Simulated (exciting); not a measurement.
## ZnSe (Stilleite): the Se K edge from the Bethe–Salpeter equation

Aim: the Se K absorption edge of ZnSe (Stilleite) with the electron–hole interaction treated explicitly, and what each term of the kernel does.

Calculated with exciting sodium; X-ray absorption, core-level Bethe-Salpeter equation, exchange and statically screened direct term, Tamm-Dancoff, all-electron LAPW+lo PBE.

### 1. Starting point

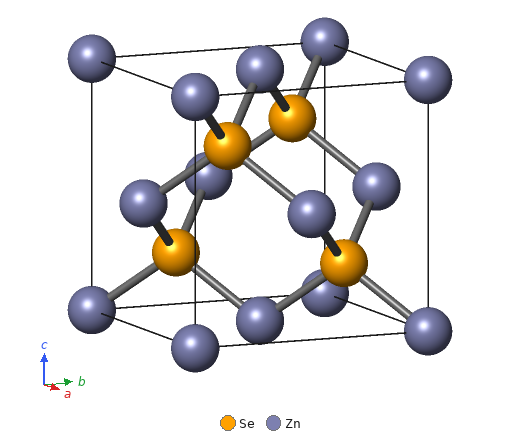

The starting structure, seen slightly off an axis (selenium orange, zinc blue). This picture shows the conventional cell, with its axes. Bonds to atoms that aren't drawn are left out. Some periodic images of atoms are drawn too.

Coordinates:

```xyz
2
Lattice="0.0000 2.8338 2.8338 2.8338 0.0000 2.8338 2.8338 2.8338 0.0000" Properties=species:S:1:pos:R:3 pbc="T T T"
Se    4.2507    4.2507    4.2507
Zn    0.0000    0.0000    0.0000
```

Differences between curves are given as r.m.s. difference over r.m.s. height.

### 2. The self-consistent potential

The species files are the program's own, with muffin-tin radii set in the input.

input.xml

```
<input>
  <title>ZnSe</title>
  <structure speciespath="." autormt="false" epslat="1.0e-5">
    <crystal>
      <basevect>0.0000000000 5.3551058910 5.3551058910</basevect>
      <basevect>5.3551058910 0.0000000000 5.3551058910</basevect>
      <basevect>5.3551058910 5.3551058910 0.0000000000</basevect>
    </crystal>
    <species speciesfile="Se.xml" rmt="2.240">
      <atom coord="0.7500000000 0.7500000000 0.7500000000"/>
    </species>
    <species speciesfile="Zn.xml" rmt="2.259">
      <atom coord="0.0000000000 0.0000000000 0.0000000000"/>
    </species>
  </structure>
  <groundstate do="fromscratch" xctype="GGA_PBE" ngridk="4 4 4" rgkmax="7" gmaxvr="14" nempty="8" swidth="0.001" maxscl="100" epsengy="1e-5"/>
</input>
```

Started as:

```
OMP_NUM_THREADS=1 mpirun -n 4 exciting
```

Numbers of over 12 decimals in the logs are rounded to 6 here.

Log:

```text
EXCITING SODIUM started
********************************************************************************
* Ground-state run starting from atomic densities                              *
********************************************************************************
+ Starting initialization                                                      +
[... lattice and species ...]
 Spin treatment                             :    spin-unpolarised
 Number of Bravais lattice symmetries       :      48
[...]
valence-band maximum at    1      0.0000  0.0000  0.0000
     conduction-band minimum at    1      0.0000  0.0000  0.0000
+ Self-consistent loop stopped                                                 +
 STATE.OUT is written
********************************************************************************
* Groundstate module stopped                                                   *
********************************************************************************
 Total time spent (seconds)                 :        12.85
| EXCITING SODIUM stopped                                                      =
[key lines of the parts left out:]
Total energy                               :     -4226.40545984
Fermi energy                               :         0.14097197
```

Wall time 14 s (4 MPI ranks of Arm Neoverse V2, shared host).

The mesh shows a gap of 1.26 eV. Core levels (Dirac, from the valence top):

| atom | level | energy (eV) |
| --- | --- | --- |
| Se | 2s1/2 | -1600.2 |
| Se | 2p1/2 | -1434.8 |
| Se | 2p3/2 | -1393.0 |
| Se | 3s1/2 | -207.1 |
| Se | 3p1/2 | -150.6 |
| Se | 3p3/2 | -144.7 |
| Zn | 2s1/2 | -1154.0 |
| Zn | 2p1/2 | -1015.8 |
| Zn | 2p3/2 | -991.9 |
| Zn | 3s1/2 | -125.2 |

### 3. A richer basis for the empty states

Each species file gets more local orbitals, built from u and its energy derivative at 0.15 Ha and u at 0.9 Ha.

input.xml is that of step 2.

SPECIES.xml, added lines

```
<lo l="L">  <!-- L = 0, 1, 2 -->
  <wf matchingOrder="0" trialEnergy="0.1500" searchE="false"/>
  <wf matchingOrder="1" trialEnergy="0.1500" searchE="false"/>
  <wf matchingOrder="0" trialEnergy="0.9000" searchE="false"/>
</lo>
```

Started as:

```
OMP_NUM_THREADS=1 mpirun -n 4 exciting
```

Log:

```text
EXCITING SODIUM started
********************************************************************************
* Ground-state run starting from atomic densities                              *
********************************************************************************
+ Starting initialization                                                      +
[... lattice and species ...]
 Spin treatment                             :    spin-unpolarised
 Number of Bravais lattice symmetries       :      48
[...]
valence-band maximum at    1      0.0000  0.0000  0.0000
     conduction-band minimum at    1      0.0000  0.0000  0.0000
+ Self-consistent loop stopped                                                 +
 STATE.OUT is written
********************************************************************************
* Groundstate module stopped                                                   *
********************************************************************************
 Total time spent (seconds)                 :        11.68
| EXCITING SODIUM stopped                                                      =
[key lines of the parts left out:]
Total energy                               :     -4226.40623404
Fermi energy                               :         0.14141600
```

Wall time 14 s (4 MPI ranks).

Against the first ground state the total energy moves by -11 meV an atom and the gap by 0.00 eV.

### 4. Screening, kernels and BSE for Se atom 1

The absorber has 4 Zn at 2.45 Å (tetrahedral, site symmetry -43m).

Changes to input.xml since step 3:

```diff
@@ -15,3 +15,20 @@
   </structure>
-  <groundstate do="fromscratch" xctype="GGA_PBE" ngridk="4 4 4" rgkmax="7" gmaxvr="14" nempty="8" swidth="0.001" maxscl="100" epsengy="1e-5"/>
+  <groundstate do="skip" xctype="GGA_PBE" ngridk="4 4 4" rgkmax="7" gmaxvr="14" nempty="8" swidth="0.001" maxscl="100" epsengy="1e-5"/>
+  <xs xstype="BSE" ngridk="5 5 5" ngridq="5 5 5" vkloff="0.097 0.273 0.493" rgkmax="7" nempty="22" gqmax="3" lmaxapwwf="5" lmaxemat="2" broad="0.04300" tevout="true">
+    <energywindow intv="458.776 460.393" points="439"/>
+    <screening screentype="full" nempty="40"/>
+    <BSE xas="true" xasspecies="1" xasatom="1" xasedge="K" bsetype="singlet" nstlxas="1 18"/>
+    <qpointset>
+      <qpoint>0 0 0</qpoint>
+    </qpointset>
+    <plan>
+      <doonly task="xsgeneigvec"/>
+      <doonly task="writepmatxs"/>
+      <doonly task="scrgeneigvec"/>
+      <doonly task="scrwritepmat"/>
+      <doonly task="screen"/>
+      <doonly task="scrcoulint"/>
+      <doonly task="exccoulint"/>
+    </plan>
+  </xs>
 </input>
```

input.xml for the last start (plan only)

```
  <plan>
    <doonly task="bse"/>
  </plan>
```

Started as:

```
OMP_NUM_THREADS=1 mpirun -n 4 exciting
OMP_NUM_THREADS=4 exciting
```

Log:

```text
| EXCITING SODIUM started for task xsgeneigvec ( 301)                          =
One-shot GS runs for BSE calculations
One-shot GS runs for k+qmt/2 grids
Info(xsgeneigvec): Generating eigenvectors for Q-point      1
Info(xsgeneigvec): Generation of eigenvectors finished
| EXCITING SODIUM started for task writepmatxs ( 320)                          =
Info(writepmatxs): Momentum matrix elements finished
| EXCITING SODIUM started for task scrgeneigvec ( 401)                         =
One-shot GS runs for BSE calculations
One-shot GS runs for k+qmt/2 grids
[...]
Info(setup_bse_block): Setting up RR part of hamiltonian
Info(setup_bse_block): Singlet spin state
Info(bse): Diagonalizing RR Hamiltonian (TDA)
Info(bse): Invoking Lapack routine ZHEEVR
      4500 eigen solutions found in the interval:
         i1=       1 i2=    4500
Info(bse): Writing excition energies and oscillator strengths to text file.
Info(makespectrum_dist): Making spectrum using formula for coupling with time reversed AR basis.
Info(makespectrum_dist): Using formalism for vanishing momentum transfer.
Info(writederived): Writing quantities derived from the macroscopic dielectric function.
Info(bselauncher): Spectrum finished for iqmt=  1
Info(bselauncher): All done for BSE type singlet
```

The job ended after 13 min (4 MPI ranks).

Wall time by task: xsgeneigvec 4 s, writepmatxs 7.2 s, scrgeneigvec 2.6 s, scrwritepmat 1.6 s, screen 2 min, scrcoulint 4.6 min, exccoulint 5.9 min, bse 34 s.

The Se K spectrum of Se atom 1 (energy from the Kohn–Sham onset, core level to the lowest empty state found on the meshes used, 12495.93 eV; the ground-state mesh sets it, and the shifted mesh has its lowest transition 0.68 eV above it; Im ε scaled to the maximum of the singlet run; cut below the end of the band set):

| E (eV) | Im ε |
| --- | --- |
| -8.0 | 0.03 |
| -7.0 | 0.03 |
| -6.0 | 0.04 |
| -5.0 | 0.05 |
| -4.0 | 0.07 |
| -3.0 | 0.09 |
| -2.0 | 0.14 |
| -1.0 | 0.22 |
| 0.0 | 0.43 |
| 1.0 | 0.82 |
| 2.0 | 0.99 |
| 3.0 | 0.91 |
| 4.0 | 0.89 |
| 5.0 | 0.84 |
| 6.0 | 0.78 |
| 7.0 | 0.70 |
| 8.0 | 0.62 |
| 9.0 | 0.54 |
| 10.0 | 0.41 |
| 11.0 | 0.38 |
| 12.0 | 0.40 |
| 13.0 | 0.44 |
| 14.0 | 0.45 |
| 15.0 | 0.45 |
| 16.0 | 0.45 |
| 17.0 | 0.44 |
| 18.0 | 0.39 |
| 19.0 | 0.35 |
| 20.0 | 0.34 |

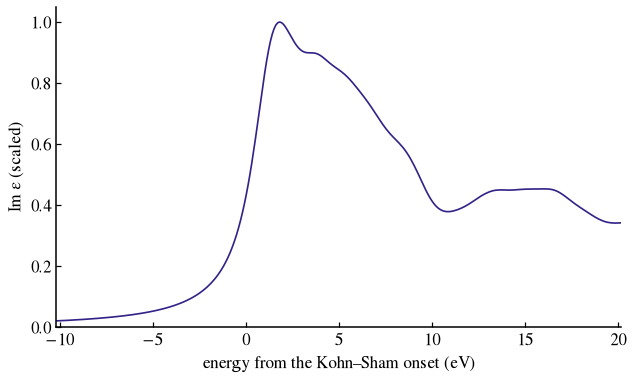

The Se K edge of Se atom 1.

Maxima (height): 1.8 eV (1.00) and 16.1 eV (0.45).

The Hamiltonian has 4500 rows. The lowest groups of eigenvalues and the brightest ones, on the scale above (the program counts from the shifted mesh's onset, 0.68 eV higher). Core spinors bring spin-forbidden partners, so dark means forbidden by spin or by symmetry, and the shifted mesh splits states that symmetry would keep together:

| energy (eV) | states within 10 meV | relative strength |
| --- | --- | --- |
| 0.295 | 2 | 0.12 |
| 0.676 | 2 | 0.14 |
| 0.908 | 2 | 0.41 |
| 1.051 | 2 | 0.69 |
| 1.130 | 2 | 0.64 |
| 1.197 | 2 | 1.00 |
| 1.241 | 2 | 0.72 |
| 1.703 | 2 | 0.61 |
| 3.548 | 4 | 0.88 |
| 3.679 | 2 | 0.75 |

### 5. Independent particles

Changes to input.xml since step 4:

```diff
@@ -19,3 +19,3 @@
     <screening screentype="full" nempty="40"/>
-    <BSE xas="true" xasspecies="1" xasatom="1" xasedge="K" bsetype="singlet" nstlxas="1 18"/>
+    <BSE xas="true" xasspecies="1" xasatom="1" xasedge="K" bsetype="IP" nstlxas="1 18"/>
     <qpointset>
@@ -24,9 +24,3 @@
     <plan>
-      <doonly task="xsgeneigvec"/>
-      <doonly task="writepmatxs"/>
-      <doonly task="scrgeneigvec"/>
-      <doonly task="scrwritepmat"/>
-      <doonly task="screen"/>
-      <doonly task="scrcoulint"/>
-      <doonly task="exccoulint"/>
+      <doonly task="bse"/>
     </plan>
```

Started as:

```
OMP_NUM_THREADS=4 exciting
```

Log:

```text
| EXCITING SODIUM started for task bse ( 445)                                  =
Info(bselauncher): Init time:    0.529739
Info(bselauncher): Setting up and diagonalizing BSE Hamiltonian.
Info(bselauncher): Using momentum transfer vectors from list :   1 to  1
Info(bselauncher): Distributing qmt-points over   1 processes.
Info(bselauncher): BSE type: IP
Info(bselauncher): Momentum transfer list index: iqmt=  1
Info(bselauncher): Momentum transfer: vqmtl=   0.000   0.000   0.000
Info(bse): Inspecting occupations...
Info(setranges_modxs): Number of non-reduced k-points:      125
[...]
highest unoccupied state:  35
  Opening gap with a scissor of:      0.000/H      0.000/eV
Info(select_transitions): Number of participating transitions:    4500
Info(bse): Selecting transitions...
Info(bse):bsegap (eV): 12496.617592
Info(bse): IP requested, nothing much to do
Info(bse): Writing excition energies and oscillator strengths to text file.
Info(makespectrum_dist): Making spectrum using formula for coupling with time reversed AR basis.
Info(makespectrum_dist): Using formalism for vanishing momentum transfer.
Info(writederived): Writing quantities derived from the macroscopic dielectric function.
Info(bselauncher): Spectrum finished for iqmt=  1
Info(bselauncher): All done for BSE type IP
```

Run time: 1.5 s. Hardware: 4 threads.

Maxima (height): 6.8 eV (0.75) and 17.4 eV (0.55). The spectrum differs from the singlet run by 37 % r.m.s. Moving the earlier curve by +2.3 eV leaves 19 %. The highest maximum lies at 6.8 eV (0.75), against 1.8 eV (1.00).

### 6. Exchange alone

Changes to input.xml since step 5:

```diff
@@ -19,3 +19,3 @@
     <screening screentype="full" nempty="40"/>
-    <BSE xas="true" xasspecies="1" xasatom="1" xasedge="K" bsetype="IP" nstlxas="1 18"/>
+    <BSE xas="true" xasspecies="1" xasatom="1" xasedge="K" bsetype="RPA" nstlxas="1 18"/>
     <qpointset>
```

Started as:

```
OMP_NUM_THREADS=4 exciting
```

Log:

```text
| EXCITING SODIUM started for task bse ( 445)                                  =
Info(bselauncher): Init time:    0.527485
Info(bselauncher): Setting up and diagonalizing BSE Hamiltonian.
Info(bselauncher): Using momentum transfer vectors from list :   1 to  1
Info(bselauncher): Distributing qmt-points over   1 processes.
Info(bselauncher): BSE type: RPA
Info(bselauncher): Momentum transfer list index: iqmt=  1
Info(bselauncher): Momentum transfer: vqmtl=   0.000   0.000   0.000
Info(bse): Inspecting occupations...
Info(setranges_modxs): Number of non-reduced k-points:      125
[...]
Info(setup_bse_block): Setting up RR part of hamiltonian
Info(setup_bse_block): Using RPA approximation
Info(bse): Diagonalizing RR Hamiltonian (TDA)
Info(bse): Invoking Lapack routine ZHEEVR
      4500 eigen solutions found in the interval:
         i1=       1 i2=    4500
Info(bse): Writing excition energies and oscillator strengths to text file.
Info(makespectrum_dist): Making spectrum using formula for coupling with time reversed AR basis.
Info(makespectrum_dist): Using formalism for vanishing momentum transfer.
Info(writederived): Writing quantities derived from the macroscopic dielectric function.
Info(bselauncher): Spectrum finished for iqmt=  1
Info(bselauncher): All done for BSE type RPA
```

Run time: 34 s. Hardware: 4 threads.

Maxima (height): 6.8 eV (0.75) and 17.4 eV (0.55). The spectrum is that of the independent-particle run within 1 %.

### 7. From independent particles to the full kernel

| level | curve passes 0.15 (eV) | highest maximum (eV) | its height |
| --- | --- | --- | --- |
| IP | 0.2 | 6.8 | 0.75 |
| RPA | 0.2 | 6.8 | 0.75 |
| singlet | -1.7 | 1.8 | 1.00 |

| E (eV) | IP | RPA | singlet |
| --- | --- | --- | --- |
| -8.0 | 0.02 | 0.02 | 0.03 |
| -7.0 | 0.02 | 0.02 | 0.03 |
| -6.0 | 0.03 | 0.03 | 0.04 |
| -5.0 | 0.03 | 0.03 | 0.05 |
| -4.0 | 0.04 | 0.04 | 0.07 |
| -3.0 | 0.05 | 0.05 | 0.09 |
| -2.0 | 0.06 | 0.06 | 0.14 |
| -1.0 | 0.09 | 0.09 | 0.22 |
| 0.0 | 0.14 | 0.14 | 0.43 |
| 1.0 | 0.24 | 0.24 | 0.82 |
| 2.0 | 0.43 | 0.43 | 0.99 |
| 3.0 | 0.59 | 0.59 | 0.91 |
| 4.0 | 0.65 | 0.65 | 0.89 |
| 5.0 | 0.71 | 0.71 | 0.84 |
| 6.0 | 0.75 | 0.75 | 0.78 |
| 7.0 | 0.75 | 0.75 | 0.70 |
| 8.0 | 0.72 | 0.72 | 0.62 |
| 9.0 | 0.71 | 0.71 | 0.54 |
| 10.0 | 0.60 | 0.60 | 0.41 |
| 11.0 | 0.47 | 0.47 | 0.38 |
| 12.0 | 0.44 | 0.44 | 0.40 |
| 13.0 | 0.47 | 0.47 | 0.44 |
| 14.0 | 0.49 | 0.49 | 0.45 |
| 15.0 | 0.49 | 0.49 | 0.45 |
| 16.0 | 0.51 | 0.51 | 0.45 |
| 17.0 | 0.55 | 0.55 | 0.44 |
| 18.0 | 0.54 | 0.54 | 0.39 |
| 19.0 | 0.49 | 0.49 | 0.35 |
| 20.0 | 0.46 | 0.46 | 0.34 |

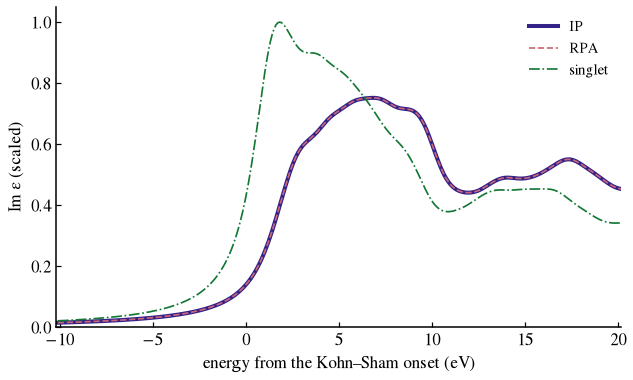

The spectrum at each level.

### 8. Summary of results

```
absorber and edge   : Se K, atom 1
surroundings        : 4 Zn at 2.45 Å (tetrahedral, site symmetry -43m)
first bright state  : 0.29 eV from the Kohn–Sham onset, on this mesh
highest maximum     : 1.8 eV
cost of the BSE run : 13 min on 4 MPI ranks of Arm Neoverse V2, shared host; the last task ran on as many threads
```

**Reading.** Is a core exciton bound? Undecided on this mesh: the first bright state (over 5 % of the brightest) lies at 0.29 eV from the Kohn–Sham onset and at -0.39 eV from the lowest bare transition of its own mesh. Exchange alone changes the independent-particle spectrum by 0.0 % r.m.s. Binding energies aren't converged on 125 k points. Exchange and the short-range direct term aren't converged in the kernel cutoff. The zero comes from the unshifted 4×4×4 ground-state mesh; it is exact only where the band minimum lies on that mesh. The Kohn–Sham onset, 12496 eV, is no photon energy (tabulated edge of the element: 12658 eV): the scale needs a rigid shift. No quasiparticle correction widens the gap or stretches the bands. Vibrations and energy-dependent lifetimes are left out. The structure is a published determination, not relaxed.

[Banner, clock and machine lines of the logs are left out without a mark of their own.]

[Logs are printed without paths, hosts, clocks, repeated set-up lines and the standing remarks that a program may print on its own settings, such as how far it seeks lower states.]

[Hosts, paths, dates, database ids (printed as entryN), source tags and the programs' standing remarks are cut or masked in the printed files.]
